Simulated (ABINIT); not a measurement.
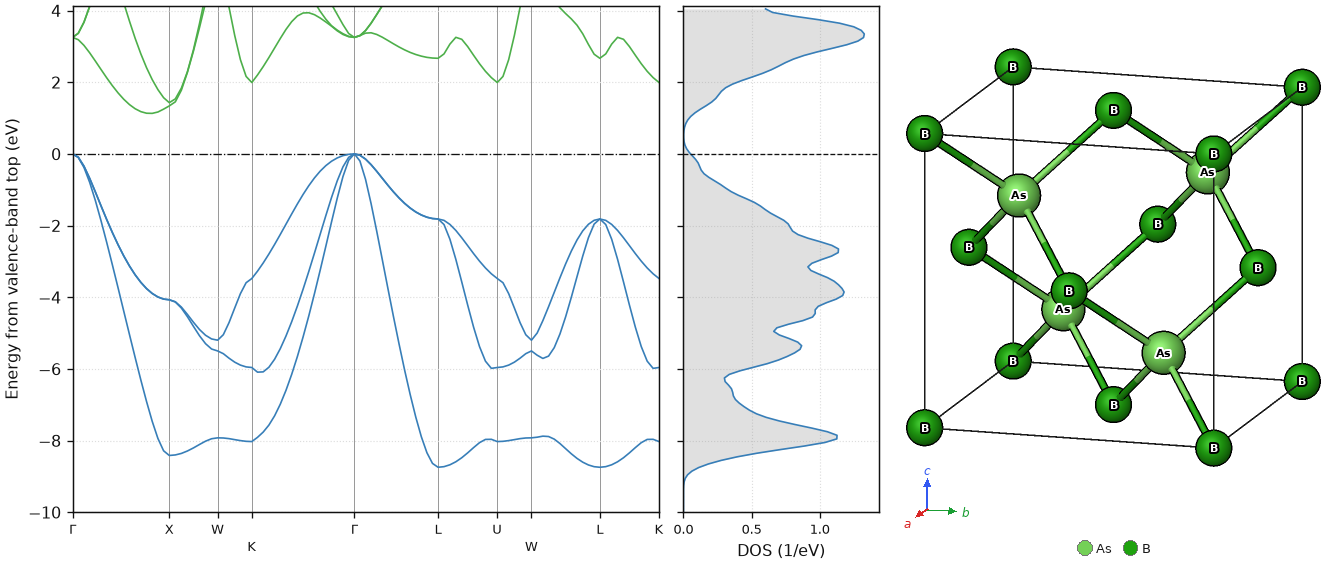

Band structure and density of states, beside the structure. Energies are counted from the top of the valence band. The path runs straight from each named point to the next. The curve is built from the levels of the k mesh with Gaussians 0.55 eV wide, which also blur the band edges; ripples of that width can come from the mesh.

This input was run:

```
# Datasets: ground state, then fixed potential
ndtset 2

# Pseudopotentials
pp_dirpath "./"
pseudos "As.LDA_PW-JTH.xml, B.LDA_PW-JTH.xml"

# Structure
acell 3*1.0
rprim
     0.0000000000     4.5136108487     4.5136108487
     4.5136108487     0.0000000000     4.5136108487
     4.5136108487     4.5136108487     0.0000000000
ntypat 2
znucl 33 5
natom 2
typat 1 2
xcart
     6.7704162730     6.7704162730     6.7704162730
     0.0000000000     0.0000000000     0.0000000000

# Plane-wave basis
ecut 15.0
pawecutdg 30.0

# Exchange and correlation
ixc 1

# Bands and occupations
occopt 3
tsmear 0.00183747

# SCF cycle
nstep 100

# Output
iomode 3
prtwf 0
prteig 0
prtebands 0
enunit 1
prtden1 1

# Dataset 1
kptopt1 1
ngkpt1 10 10 10
nshiftk1 1
shiftk1 0.0 0.0 0.0
nband1 13
tolvrs1 1.0e-9

# Dataset 2: bands along G-X-W-K-G-L-U-W-L-K
iscf2 -2
getden2 1
nband2 17
nbdbuf2 2
tolwfr2 1.0e-12
kptopt2 -9
ndivsm2 6
prteig2 1
kptbounds2
     0.0000000000     0.0000000000     0.0000000000
     0.5000000000     0.0000000000     0.5000000000
     0.5000000000     0.2500000000     0.7500000000
     0.3750000000     0.3750000000     0.7500000000
     0.0000000000     0.0000000000     0.0000000000
     0.5000000000     0.5000000000     0.5000000000
     0.6250000000     0.2500000000     0.6250000000
     0.5000000000     0.2500000000     0.7500000000
     0.5000000000     0.5000000000     0.5000000000
     0.3750000000     0.3750000000     0.7500000000
```

System: zincblende BAs, space group F-43m (No. 216), 2 atoms in the primitive cell.

ABINIT; LDA, JTH PAW LDA v2.0, no spin polarisation, no spin-orbit coupling, 10×10×10 k mesh, 408 eV cutoff.

**Read off the fundamental gap and say whether it is direct.**

The bands leave a gap. The gap along this path is 1.13 eV and indirect, from the valence-band top at Γ to the conduction-band bottom between Γ and X; the smallest direct gap is 3.25 eV, at Γ.

**How many bands meet at the valence-band top?**

Three bands meet at the valence-band top at Γ: it is triply degenerate (spin aside).

Spin-orbit coupling is left out, which matters for As. Semilocal functionals such as this one usually understate gaps. The cell is at −4 GPa in this functional.

Run time: the LDA-Teter band structure behind this (2 atoms in its input) took 25 s of wall time on one thread of Arm Neoverse V1. The command was `abinit run.abi > log 2>&1`. The host was shared, so the time is rough.
